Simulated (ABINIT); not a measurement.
Related calculations, starting from AlAs (F-43m).

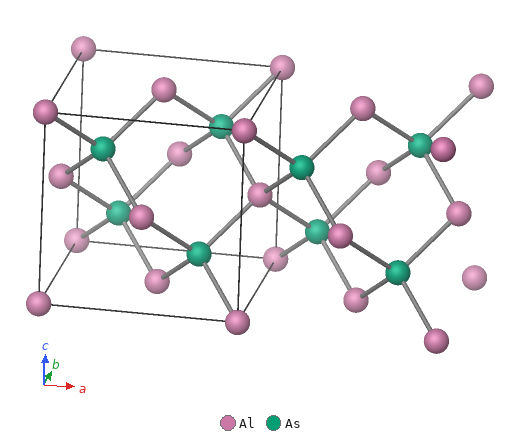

The structure (aluminium pink, arsenic teal). Bonds to atoms that aren't drawn are left out. 2×1×1 conventional cells are drawn. Some periodic images of atoms are drawn too.

Symmetry: F-43m, No. 216, cubic system. The conventional cell has a = 5.661 Å, b = 5.661 Å, c = 5.661 Å, α = 90.00°, β = 90.00°, γ = 90.00°. Nearest to Al lie 4 As at 2.45 Å. Nearest to As lie 4 Al at 2.45 Å. Farther neighbours are not listed.

```
Al As
1.0
     0.00000    2.83040    2.83040
     2.83040    0.00000    2.83040
     2.83040    2.83040    0.00000
Al As
1 1
Direct
  0.00000 0.00000 0.00000
  0.25000 0.25000 0.25000
```

The cell and positions come from the Crystallography Open Database and are kept as given unless a step says otherwise.

One G0W0 run on LDA (4×4×4 mesh, 261 bands, screening to 244.9 eV, Godby-Needs plasmon pole) corrected all points of the mesh. The rows give the highest filled level at some of them and its correction, each set counted from its own valence top. Program: ABINIT 10.8.3.

```csv
k point,LDA level (eV),correction (eV)
"(-0.250, 0.500, 0.250)",-2.837,-0.194
"(0.500, 0.500, 0.000)",-2.174,-0.199
"(0.500, 0.250, 0.000)",-1.615,-0.154
"(0.250, 0.250, 0.000)",-1.343,-0.126
"(-0.250, 0.250, 0.000)",-0.8978,-0.094
"(0.500, 0.000, 0.000)",-0.8239,-0.095
Γ,0,0.000
```

**Question.** Fit the values against the LDA level by a straight line and predict the withheld point, (0.250, 0.000, 0.000) (LDA level = -0.4783). How good is the prediction?

Least squares: the means are x = -1.384 and y = -0.123 eV; Σ(x − x̄)(y − ȳ) = 0.3694 and Σ(x − x̄)² = 5.257, so the slope is 0.07027.

correction: -0.026 +0.0703 x eV, with an r.m.s. residual of 0.019 eV. It predicts -0.059 eV; the run gave -0.053 eV, a miss of +0.006 eV, 3 % of the range of the series. The miss is well under the scatter of the fit, which is partly luck.

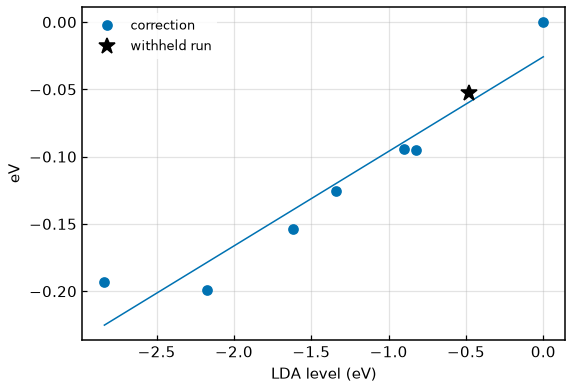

The fit and the withheld run.

A rigid shift has slope zero. Here the highest filled band is stretched by 7.0 %, and over these points the correction spans 0.20 eV.

Limits: not at the basis limit; no spin-orbit coupling; coarse k mesh.

Wall times in the study that this comes from, which may hold more runs than are used here (ABINIT, LDA, AlAs, 2 atoms, cutoff 44 Ha), all on 8 MPI ranks of Arm Neoverse V2, shared host:

| run | k-mesh | bands | screening cutoff | frequencies | wall time |
| --- | --- | --- | --- | --- | --- |
| SCF | 6×6×6 | – | – | – | 6.6 s |
| states at fixed density | 4×4×4 | 269 | – | – | 47 s |
| screening | 4×4×4 | 261 | 9 Ha | plasmon pole | 69 s |
| G0W0 self-energy | 4×4×4 | 261 | 9 Ha | plasmon pole | 4 min |

Each time is that of one step. Some steps read the files of earlier runs, which need not all be listed here.

[Paths, hosts, dates, memory and timing lines, banners, echoed tables and standing remarks are left out of the program output.]

[Logs are printed without paths, hosts, clocks, repeated set-up lines and the standing remarks that a program may print on its own settings, such as how far it seeks lower states.]

[Runs of the session that timed out or met a known fault of the program may be left out.]

[Hosts, paths, dates, database ids (printed as entryN), source tags and the programs' standing remarks are cut or masked in the printed files.]

[G0W0 gaps are taken among the corrected bands and points alone; a level outside them can change the order at an edge.]

[Where the unnamed code stands beside ABINIT at settings called matched, ABINIT's density can come from a denser mesh and the files from another edition; pairs whose starting gaps differed by over 0.03 eV were left out, so agreement reads better than it is.]
